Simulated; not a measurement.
**BN: a frozen normal mode**

The task, for BN: freeze in mode 10 at growing amplitude.

Computed with an electronic-structure code (DFT PBE, scalar-relativistic, plane waves, PAW, unless a step's input says otherwise).

1 further run of the same task is left out (set aside as unsound or not needed).

## Step 1: The structure to begin with

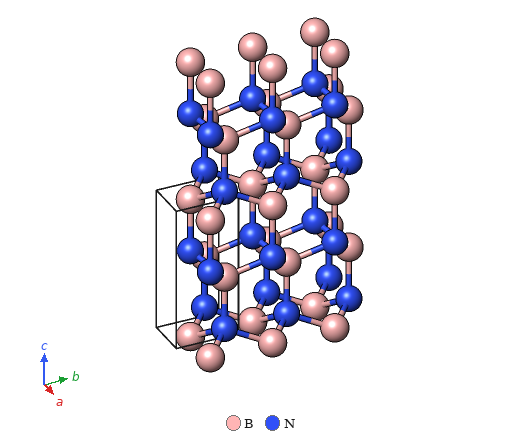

Start, viewed slightly off an axis; boron pink, nitrogen blue. 2×3×2 cells are drawn. Atoms on the faces are drawn again on the opposite ones.

Coordinates:

```
B N
1.0
     2.55394    0.00000    0.00000
    -1.27697    2.21178    0.00000
     0.00000    0.00000    4.22685
B N
2 2
Direct
  0.66667 0.33333 0.99972
  0.33333 0.66667 0.49972
  0.66667 0.33333 0.62528
  0.33333 0.66667 0.12528
```

It goes back to an entry of the Materials Project, which need not be the stable form.

No relaxation comes first: the listed cell is the starting point.

## Step 2: Zero of energy

Reference values: F = -1084.4829 eV; pressure -0.04 GPa; largest force 0.016 eV/Å; gap on the mesh 5.21 eV. It was computed beforehand with the settings of the runs below.

## Step 3: Setting up a frozen normal mode

Mode 10 of the phonon run on this cell, counted from the lowest, is frozen in: each atom moves by x times its row below, so x is the largest displacement.

```
atom     ux      uy     uz
  B1  0.000   1.000  0.000
  B2  0.000   1.000  0.000
  N3  0.000  -0.772  0.000
  N4  0.000  -0.772  0.000
```

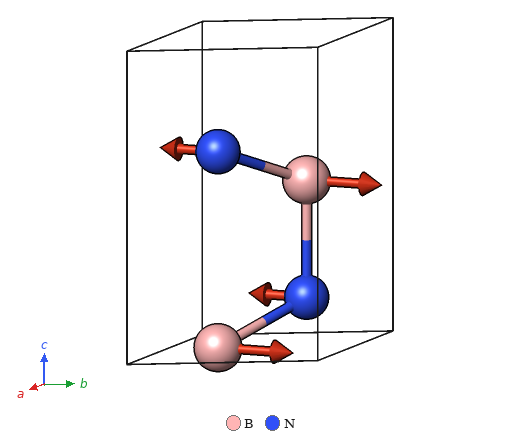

The mode's pattern as arrows, enlarged. Each atom of the cell is drawn once.

## Step 4: x = -0.120 Å

Contents of input.yaml:

```yaml
crystal:
  lattice:
    - [2.5539396017, 0.0, 0.0]
    - [-1.2769698009, 2.2117765748, 0.0]
    - [0.0, 0.0, 4.226855]
  atoms:
    - { symbol: B, position: [0.6395391527, 0.2790783053, 0.999724] }
    - { symbol: B, position: [0.3062058193, 0.6124116387, 0.499724] }
    - { symbol: "N", position: [0.6876025149, 0.3752050298, 0.625276] }
    - { symbol: "N", position: [0.3542691816, 0.7085383632, 0.125276] }
basis:
  ecutwfc: 420
kpoints:
  mp_grid: { grid: [12, 12, 6] }
hamiltonian:
  xc: pbe
scf:
  occupations: { method: gaussian, width: 0.05 }
output:
  forces: true
  stress: true
  eigenvalues: true
```

Command:

```bash
$ dft run input.yaml --threads 2 --pin off --max-ram 5120MiB --backend cpu --events-out ev --progress --plain --runs-dir out
```

Log, shortened:

```text
Warning: RAYON_NUM_THREADS=2 ignored (pool sized by the plan → 2); use --threads N
[...]
Pseudopotentials: kind: paw
Pseudopotential: B, paw, valence charge 3, recommended cutoff 420 eV (normal), B.paw
Pseudopotential: N, paw, valence charge 5, recommended cutoff 420 eV (normal), N.paw
Functional definition: PBE
[...]
Crystal: 4 atoms, lattice volume = 23.876 Å³
Basis set: ecut = 420 eV, 465 PW (Γ), exchange–correlation on 36×36×60 points (8 copies of the dense FFT grid, shifted against one another)
Bands: 12, of which v1, the nominal top of the filled ones, is band 8 counted from 1 (7 counted from 0)
Symmetry: 2 space group operations
Space group: Cm (ITA 8), of the structure as read, at distance tolerance 2.9e-5 Å
k-points: 242 of 864 (time reversal used)
[...]
SCF iter   1: F=—  HF=-1083.391684 eV  |F-HF|=—  |Δ(HF+E_count)|=         —  Δρ=3.24e-3  dr2=1.13e-3  ethr=1.77e-3  ⟨swp⟩=5.8  Hψ=15979  notcnv=0
[...]
SCF iter   6: F=-1083.392919 eV  HF=-1083.392919 eV  |F-HF|=2.49e-8  |Δ(HF+E_count)|=   1.86e-7  Δρ=1.29e-5  dr2=1.55e-8  ethr=6.25e-10  ⟨swp⟩=5.0  Hψ=13562  notcnv=0
[...]
SCF converged after 6 iterations
Free energy (F): -1083.392919 eV
[...]
E sigma→0 (E₀):  -1083.392919 eV
Fermi energy:    14.102951 eV
[...]
--- Forces (eV/Å), atoms counted from 1 ---
  atom   1  B     -0.00000000     6.70187523    -1.47736987
  atom   2  B     -0.00000000     3.51772653    -0.89058351
  atom   3  N      0.00000000    -3.42233413     0.88005060
  atom   4  N      0.00000000    -6.79720996     1.48789090
[...]
--- Stress (GPa, compression-positive) ---
        8.364330      -0.000000       0.000000
       -0.000000      27.196825      -7.660268
        0.000000      -7.660290       4.681536
  P = ⅓ Tr σ = 13.4142 GPa (134.142 kbar)
--- Band table (eV; the first three rows and the last of 242) ---
  k-point 0: bands = ["-9.1570", "-5.1294", "0.3391", "8.1852", "8.1880", "10.6591", "11.7816", "12.1482", "18.7446", "18.8366", "19.3508", "19.9506"]
[...]
```

It took 5.4 s on 2 threads of Intel Xeon Platinum 8259CL at 2.50GHz (Skylake/Cascade Lake), shared host; peak memory 0.42 GiB.

## Step 5: Variant: occupations.method fermi_dirac, occupations.width 0.025, dr2_threshold 1.0e-05

input.yaml, as its differences from that of step 4:

```diff
@@ -17,6 +17,7 @@
 scf:
-  occupations: { method: gaussian, width: 0.05 }
+  occupations: { method: fermi_dirac, width: 0.025 }
+  convergence: { dr2_threshold: 1.0e-05 }
 output:
   forces: true
+  eigenvalues: true
   stress: true
-  eigenvalues: true
```

Command:

```bash
$ dft run input.yaml --threads 2 --pin off --max-ram 5120MiB --backend cpu --events-out ev --progress --plain --runs-dir out
```

Log, shortened:

```text
Warning: scf.convergence.dr2_threshold = 1e-5 eV is looser than this run's default, which is 1e-7 eV or tighter. The error in the forces grows as the threshold's square root, so leave the key out unless less accurate forces are enough
Warning: output.stress: scf.convergence.dr2_threshold = 1e-5 eV is looser than the 4e-10 eV advised for a printed stress (1e-10 eV for each atom of the cell: 4). What an SCF threshold leaves in a stress goes as its square root, and in the free energy as the threshold itself, and one [...]
Warning: RAYON_NUM_THREADS=2 ignored (pool sized by the plan → 2); use --threads N
[...]
Pseudopotentials: kind: paw
Pseudopotential: B, paw, valence charge 3, recommended cutoff 420 eV (normal), B.paw
Pseudopotential: N, paw, valence charge 5, recommended cutoff 420 eV (normal), N.paw
Functional definition: PBE
[...]
Crystal: 4 atoms, lattice volume = 23.876 Å³
Basis set: ecut = 420 eV, 465 PW (Γ), exchange–correlation on 36×36×60 points (8 copies of the dense FFT grid, shifted against one another)
Bands: 12, of which v1, the nominal top of the filled ones, is band 8 counted from 1 (7 counted from 0)
Symmetry: 2 space group operations
Space group: Cm (ITA 8), of the structure as read, at distance tolerance 2.9e-5 Å
k-points: 242 of 864 (time reversal used)
[...]
SCF iter   1: F=—  HF=-1083.391681 eV  |F-HF|=—  |Δ(HF+E_count)|=         —  Δρ=3.24e-3  dr2=1.13e-3  ethr=1.77e-3  ⟨swp⟩=5.6  Hψ=16371  notcnv=0
[...]
SCF iter   6: F=-1083.392919 eV  HF=-1083.392919 eV  |F-HF|=2.52e-8  |Δ(HF+E_count)|=   1.87e-7  Δρ=1.30e-5  dr2=1.55e-8  ethr=1.94e-9  ⟨swp⟩=2.0  Hψ=8847  notcnv=0
[...]
SCF converged after 6 iterations
Free energy (F): -1083.392919 eV
[...]
E sigma→0 (E₀):  -1083.392919 eV
Fermi energy:    14.094527 eV
[...]
--- Forces (eV/Å), atoms counted from 1 ---
  atom   1  B     -0.00000000     6.70187747    -1.47737263
  atom   2  B     -0.00000000     3.51772836    -0.89058349
  atom   3  N      0.00000000    -3.42233610     0.88005295
  atom   4  N      0.00000000    -6.79720971     1.48788894
[...]
--- Stress (GPa, compression-positive) ---
        8.364383      -0.000000       0.000000
       -0.000000      27.196776      -7.660293
        0.000000      -7.660316       4.681516
  P = ⅓ Tr σ = 13.4142 GPa (134.142 kbar)
--- Band table (eV; the first three rows and the last of 242) ---
  k-point 0: bands = ["-9.1570", "-5.1294", "0.3391", "8.1852", "8.1880", "10.6591", "11.7816", "12.1482", "18.7446", "18.8366", "19.3508", "19.9506"]
[...]
```

Run time: 4.7 s. Hardware: 2 threads of Intel Xeon Platinum 8259CL at 2.50GHz (Skylake/Cascade Lake), shared host; peak memory 0.42 GiB.

| run | ending | energy change | pressure (GPa) | gap (eV) | force (eV/Å) | cycles | time |
| --- | --- | --- | --- | --- | --- | --- | --- |
| step 4 | converged | 0 | 13.4 | 3.91 | 6.96 | 6 | 5.4 s |
| variant | converged | 0.0 meV/atom (σ→0) | 13.4 | 3.91 | 6.96 | 6 | 4.7 s |

The changed input (smearing and convergence setting) leaves the energy the same to the digits printed.

## Step 6: At x = 0.090 Å

Contents of input.yaml:

```yaml
crystal:
  lattice:
    - [2.5539396017, 0.0, 0.0]
    - [-1.2769698009, 2.2117765748, 0.0]
    - [0.0, 0.0, 4.226855]
  atoms:
    - { symbol: B, position: [0.6870123022, 0.3740246043, 0.999724] }
    - { symbol: B, position: [0.3536789688, 0.7073579377, 0.499724] }
    - { symbol: "N", position: [0.6509647805, 0.301929561, 0.625276] }
    - { symbol: "N", position: [0.3176314472, 0.6352628943, 0.125276] }
basis:
  ecutwfc: 420
kpoints:
  mp_grid: { grid: [12, 12, 6] }
hamiltonian:
  xc: pbe
scf:
  occupations: { method: gaussian, width: 0.05 }
output:
  forces: true
  stress: true
  eigenvalues: true
```

Command:

```bash
$ dft run input.yaml --threads 2 --pin off --max-ram 5120MiB --backend cpu --events-out ev --progress --plain --runs-dir out
```

Log, shortened:

```text
[...]
SCF converged after 6 iterations
Free energy (F): -1083.868550 eV
[...]
E sigma→0 (E₀):  -1083.868550 eV
Fermi energy:    14.064904 eV
[...]
--- Forces (eV/Å), atoms counted from 1 ---
  atom   1  B      0.00000000    -2.95725480    -0.53354102
  atom   2  B      0.00000000    -4.72259945    -0.77541816
  atom   3  N     -0.00000000     4.78036034     0.77977892
  atom   4  N     -0.00000000     2.89943630     0.52915971
[...]
--- Stress (GPa, compression-positive) ---
        5.016707      -0.000000      -0.000000
       -0.000000      15.095229       5.319215
       -0.000000       5.319271       2.310407
  P = ⅓ Tr σ = 7.4741 GPa (74.741 kbar)
--- Band table (eV; the first three rows and the last of 242) ---
  k-point 0: bands = ["-9.1419", "-5.0818", "0.3401", "8.5060", "8.5263", "10.6058", "11.5902", "11.9385", "19.0010", "19.0558", "19.5245", "20.0786"]
[...]
```

It took 5.3 s on 2 threads of Intel Xeon Platinum 8259CL at 2.50GHz (Skylake/Cascade Lake), shared host; peak memory 0.42 GiB.

## Step 7: At x = -0.060 Å

Contents of input.yaml:

```yaml
crystal:
  lattice:
    - [2.5539396017, 0.0, 0.0]
    - [-1.2769698009, 2.2117765748, 0.0]
    - [0.0, 0.0, 4.226855]
  atoms:
    - { symbol: B, position: [0.6531029097, 0.3062058193, 0.999724] }
    - { symbol: B, position: [0.3197695763, 0.6395391527, 0.499724] }
    - { symbol: "N", position: [0.6771345908, 0.3542691816, 0.625276] }
    - { symbol: "N", position: [0.3438012575, 0.6876025149, 0.125276] }
basis:
  ecutwfc: 420
kpoints:
  mp_grid: { grid: [12, 12, 6] }
hamiltonian:
  xc: pbe
scf:
  occupations: { method: gaussian, width: 0.05 }
output:
  forces: true
  stress: true
  eigenvalues: true
```

Command:

```bash
$ dft run input.yaml --threads 2 --pin off --max-ram 5120MiB --backend cpu --events-out ev --progress --plain --runs-dir out
```

Log, shortened:

```text
[...]
SCF converged after 6 iterations
Free energy (F): -1084.209263 eV
[...]
E sigma→0 (E₀):  -1084.209263 eV
Fermi energy:    13.979226 eV
[...]
--- Forces (eV/Å), atoms counted from 1 ---
  atom   1  B     -0.00000000     2.95679813    -0.31582800
  atom   2  B     -0.00000000     2.18090651    -0.24536148
  atom   3  N      0.00000000    -2.15391352     0.24406423
  atom   4  N      0.00000000    -2.98377896     0.31709340
[...]
--- Stress (GPa, compression-positive) ---
        2.417756      -0.000000       0.000000
       -0.000000       6.719531      -3.369581
        0.000000      -3.369632       0.708185
  P = ⅓ Tr σ = 3.2818 GPa (32.818 kbar)
--- Band table (eV; the first three rows and the last of 242) ---
  k-point 0: bands = ["-9.1307", "-5.0475", "0.3412", "8.7880", "8.8130", "10.6333", "11.3902", "11.6643", "19.2274", "19.2785", "19.6746", "20.2535"]
[...]
```

It took 4.3 s on 2 threads of Intel Xeon Platinum 8259CL at 2.50GHz (Skylake/Cascade Lake), shared host; peak memory 0.42 GiB.

## Step 8: x = 0.030 Å

Contents of input.yaml:

```yaml
crystal:
  lattice:
    - [2.5539396017, 0.0, 0.0]
    - [-1.2769698009, 2.2117765748, 0.0]
    - [0.0, 0.0, 4.226855]
  atoms:
    - { symbol: B, position: [0.6734485452, 0.3468970903, 0.999724] }
    - { symbol: B, position: [0.3401152118, 0.6802304237, 0.499724] }
    - { symbol: "N", position: [0.6614327046, 0.3228654092, 0.625276] }
    - { symbol: "N", position: [0.3280993713, 0.6561987425, 0.125276] }
basis:
  ecutwfc: 420
kpoints:
  mp_grid: { grid: [12, 12, 6] }
hamiltonian:
  xc: pbe
scf:
  occupations: { method: gaussian, width: 0.05 }
output:
  forces: true
  stress: true
  eigenvalues: true
```

Command:

```bash
$ dft run input.yaml --threads 2 --pin off --max-ram 5120MiB --backend cpu --events-out ev --progress --plain --runs-dir out
```

Log, shortened:

```text
Warning: RAYON_NUM_THREADS=2 ignored (pool sized by the plan → 2); use --threads N
[...]
Pseudopotentials: kind: paw
Pseudopotential: B, paw, valence charge 3, recommended cutoff 420 eV (normal), B.paw
Pseudopotential: N, paw, valence charge 5, recommended cutoff 420 eV (normal), N.paw
Functional definition: PBE
[...]
Crystal: 4 atoms, lattice volume = 23.876 Å³
Basis set: ecut = 420 eV, 465 PW (Γ), exchange–correlation on 36×36×60 points (8 copies of the dense FFT grid, shifted against one another)
Bands: 12, of which v1, the nominal top of the filled ones, is band 8 counted from 1 (7 counted from 0)
Symmetry: 2 space group operations
Space group: Cm (ITA 8), of the structure as read, at distance tolerance 2.9e-5 Å
k-points: 242 of 864 (time reversal used)
[...]
SCF iter   1: F=—  HF=-1084.413985 eV  |F-HF|=—  |Δ(HF+E_count)|=         —  Δρ=2.76e-3  dr2=9.02e-4  ethr=1.77e-3  ⟨swp⟩=5.5  Hψ=15440  notcnv=0
[...]
SCF iter   6: F=-1084.414355 eV  HF=-1084.414355 eV  |F-HF|=7.18e-9  |Δ(HF+E_count)|=   1.01e-8  Δρ=5.93e-6  dr2=9.06e-9  ethr=9.77e-11  ⟨swp⟩=2.0  Hψ=9918  notcnv=0
[...]
SCF converged after 6 iterations
Free energy (F): -1084.414355 eV
[...]
E sigma→0 (E₀):  -1084.414355 eV
Fermi energy:    13.862530 eV
[...]
--- Forces (eV/Å), atoms counted from 1 ---
  atom   1  B      0.00000000    -1.19178891    -0.05343271
  atom   2  B      0.00000000    -1.38435684    -0.06205171
  atom   3  N     -0.00000000     1.39130154     0.06232572
  atom   4  N     -0.00000000     1.18484076     0.05315994
[...]
--- Stress (GPa, compression-positive) ---
        0.765074      -0.000000      -0.000000
       -0.000000       1.812354       1.636384
       -0.000000       1.636412      -0.219593
  P = ⅓ Tr σ = 0.7859 GPa (7.859 kbar)
--- Band table (eV; the first three rows and the last of 242) ---
  k-point 0: bands = ["-9.1240", "-5.0268", "0.3420", "8.9927", "9.0039", "10.7580", "11.2307", "11.3660", "19.4206", "19.4495", "19.7184", "20.4676"]
[...]
```

Run time: 4.3 s. Hardware: 2 threads of Intel Xeon Platinum 8259CL at 2.50GHz (Skylake/Cascade Lake), shared host; peak memory 0.42 GiB.

## Step 9: x = 0.105 Å

Contents of input.yaml:

```yaml
crystal:
  lattice:
    - [2.5539396017, 0.0, 0.0]
    - [-1.2769698009, 2.2117765748, 0.0]
    - [0.0, 0.0, 4.226855]
  atoms:
    - { symbol: B, position: [0.6904032414, 0.3808064828, 0.999724] }
    - { symbol: B, position: [0.3570699081, 0.7141398162, 0.499724] }
    - { symbol: "N", position: [0.6483477995, 0.2966955989, 0.625276] }
    - { symbol: "N", position: [0.3150144661, 0.6300289322, 0.125276] }
basis:
  ecutwfc: 420
kpoints:
  mp_grid: { grid: [12, 12, 6] }
hamiltonian:
  xc: pbe
scf:
  occupations: { method: gaussian, width: 0.05 }
output:
  forces: true
  stress: true
  eigenvalues: true
  write_density: true
  write_potential: true
  elf: true
  volumetric_format: npy
```

Command:

```bash
$ dft run input.yaml --threads 2 --pin off --max-ram 5120MiB --backend cpu --events-out ev --progress --plain --runs-dir out
```

Log, shortened:

```text
Warning: RAYON_NUM_THREADS=2 ignored (pool sized by the plan → 2); use --threads N
[...]
Pseudopotentials: kind: paw
Pseudopotential: B, paw, valence charge 3, recommended cutoff 420 eV (normal), B.paw
Pseudopotential: N, paw, valence charge 5, recommended cutoff 420 eV (normal), N.paw
Functional definition: PBE
[...]
Crystal: 4 atoms, lattice volume = 23.876 Å³
Basis set: ecut = 420 eV, 465 PW (Γ), exchange–correlation on 36×36×60 points (8 copies of the dense FFT grid, shifted against one another)
Bands: 12, of which v1, the nominal top of the filled ones, is band 8 counted from 1 (7 counted from 0)
Symmetry: 2 space group operations
Space group: Cm (ITA 8), of the structure as read, at distance tolerance 2.9e-5 Å
k-points: 242 of 864 (time reversal used)
[...]
SCF iter   1: F=—  HF=-1083.646556 eV  |F-HF|=—  |Δ(HF+E_count)|=         —  Δρ=3.09e-3  dr2=9.58e-4  ethr=1.77e-3  ⟨swp⟩=5.9  Hψ=15953  notcnv=0
[...]
SCF iter   6: F=-1083.647602 eV  HF=-1083.647602 eV  |F-HF|=1.83e-8  |Δ(HF+E_count)|=   1.91e-7  Δρ=1.11e-5  dr2=1.20e-8  ethr=6.25e-10  ⟨swp⟩=9.0  Hψ=20411  notcnv=0
[...]
SCF converged after 6 iterations
Free energy (F): -1083.647602 eV
[...]
E sigma→0 (E₀):  -1083.647602 eV
Fermi energy:    14.090513 eV
[...]
--- Forces (eV/Å), atoms counted from 1 ---
  atom   1  B      0.00000000    -3.26419398    -0.70524309
  atom   2  B      0.00000000    -5.68356211    -1.09347581
  atom   3  N     -0.00000000     5.75958100     1.10049968
  atom   4  N     -0.00000000     3.18811328     0.69819807
[...]
--- Stress (GPa, compression-positive) ---
        6.610281      -0.000000      -0.000000
       -0.000000      20.662543       6.426657
       -0.000000       6.426701       3.391907
  P = ⅓ Tr σ = 10.2216 GPa (102.216 kbar)
--- Band table (eV; the first three rows and the last of 242) ---
  k-point 0: bands = ["-9.1490", "-5.1040", "0.3396", "8.3487", "8.3609", "10.6240", "11.6896", "12.0532", "18.8786", "18.9426", "19.4317", "20.0117"]
[...]
```

It took 5.8 s on 2 threads of Intel Xeon Platinum 8259CL at 2.50GHz (Skylake/Cascade Lake), shared host; peak memory 0.42 GiB.

Axes a, b and c in the maps are those of this run's conventional cell (a, b, c = 4.424, 2.554, 4.227 Å).

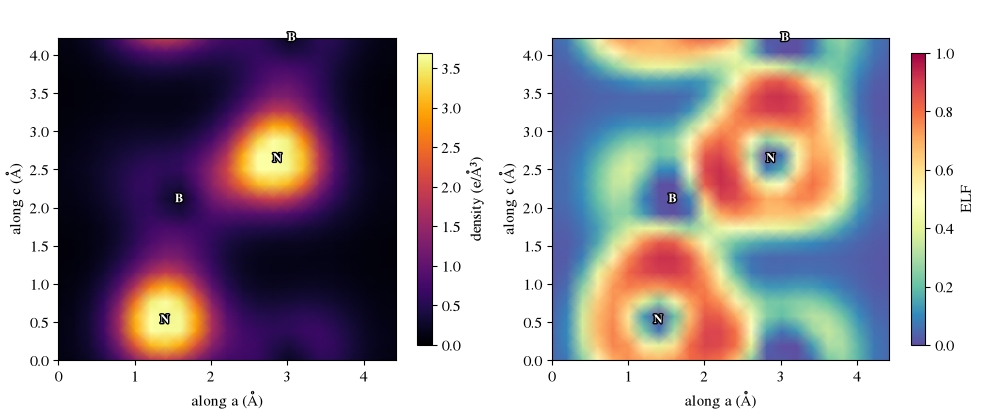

Density (left) and ELF (right) in a lattice plane of the grid's cell (edges 4.42 and 4.23 Å, at 0.000 of the third edge), which holds B and N. Only atoms in the plane are labelled. Both are smooth fields of the valence electrons: close to the nuclei they are not physical.

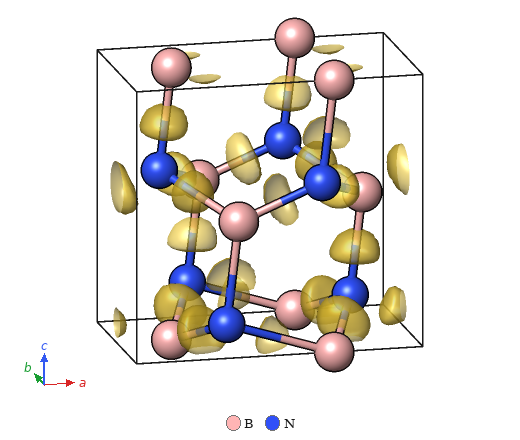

Surface of ELF = 0.84, drawn in one cell.

Outside the cores ELF peaks at 0.93 on the B–N line, 0.6 Å from B; 0.90 on the N–B line, 0.7 Å from N.

## Step 10: Changing settings: occupations.method fermi_dirac, occupations.width 0.2

input.yaml, as its differences from that of step 9:

```diff
@@ -17,10 +17,6 @@
 scf:
-  occupations: { method: gaussian, width: 0.05 }
+  occupations: { method: fermi_dirac, width: 0.2 }
 output:
   forces: true
+  eigenvalues: true
   stress: true
-  eigenvalues: true
-  write_density: true
-  write_potential: true
-  elf: true
-  volumetric_format: npy
```

Command:

```bash
$ dft run input.yaml --threads 2 --pin off --max-ram 5120MiB --backend cpu --events-out ev --progress --plain --runs-dir out
```

Log, shortened:

```text
Warning: RAYON_NUM_THREADS=2 ignored (pool sized by the plan → 2); use --threads N
[...]
Pseudopotentials: kind: paw
Pseudopotential: B, paw, valence charge 3, recommended cutoff 420 eV (normal), B.paw
Pseudopotential: N, paw, valence charge 5, recommended cutoff 420 eV (normal), N.paw
Functional definition: PBE
[...]
Crystal: 4 atoms, lattice volume = 23.876 Å³
Basis set: ecut = 420 eV, 465 PW (Γ), exchange–correlation on 36×36×60 points (8 copies of the dense FFT grid, shifted against one another)
Bands: 12, of which v1, the nominal top of the filled ones, is band 8 counted from 1 (7 counted from 0)
Symmetry: 2 space group operations
Space group: Cm (ITA 8), of the structure as read, at distance tolerance 2.9e-5 Å
k-points: 242 of 864 (time reversal used)
[...]
SCF iter   1: F=—  HF=-1083.646562 eV  |F-HF|=—  |Δ(HF+E_count)|=         —  Δρ=3.09e-3  dr2=9.57e-4  ethr=1.77e-3  ⟨swp⟩=4.5  Hψ=14988  notcnv=0
[...]
SCF iter   6: F=-1083.647602 eV  HF=-1083.647602 eV  |F-HF|=1.82e-8  |Δ(HF+E_count)|=   1.91e-7  Δρ=1.11e-5  dr2=1.21e-8  ethr=6.25e-10  ⟨swp⟩=5.0  Hψ=13560  notcnv=0
[...]
SCF converged after 6 iterations
Free energy (F): -1083.647602 eV
[...]
E sigma→0 (E₀):  -1083.647601 eV
Entropy (-TS):   -0.000002 eV (-0.001 meV/atom)
Fermi energy:    14.113171 eV
[...]
--- Forces (eV/Å), atoms counted from 1 ---
  atom   1  B      0.00000000    -3.26419197    -0.70524705
  atom   2  B      0.00000000    -5.68356142    -1.09347696
  atom   3  N     -0.00000000     5.75958066     1.10050334
  atom   4  N     -0.00000000     3.18811155     0.69819885
[...]
--- Stress (GPa, compression-positive) ---
        6.610279      -0.000000      -0.000000
       -0.000000      20.662537       6.426666
       -0.000000       6.426710       3.391906
  P = ⅓ Tr σ = 10.2216 GPa (102.216 kbar)
--- Band table (eV; the first three rows and the last of 242) ---
  k-point 0: bands = ["-9.1490", "-5.1040", "0.3396", "8.3487", "8.3609", "10.6240", "11.6896", "12.0532", "18.8786", "18.9426", "19.4317", "20.0117"]
[...]
```

It took 4.9 s on 2 threads of Intel Xeon Platinum 8259CL at 2.50GHz (Skylake/Cascade Lake), shared host; peak memory 0.38 GiB.

| run | ending | energy change | pressure (GPa) | gap (eV) | force (eV/Å) | cycles | time |
| --- | --- | --- | --- | --- | --- | --- | --- |
| step 9 | converged | 0 | 10.2 | 4.08 | 5.86 | 6 | 5.8 s |
| variant | converged | 0.0 meV/atom (σ→0) | 10.2 | 4.08 | 5.86 | 6 | 4.9 s |

Changing the smearing hardly moves the energy: 0.0 meV/atom.

[end of part 1 of 2]
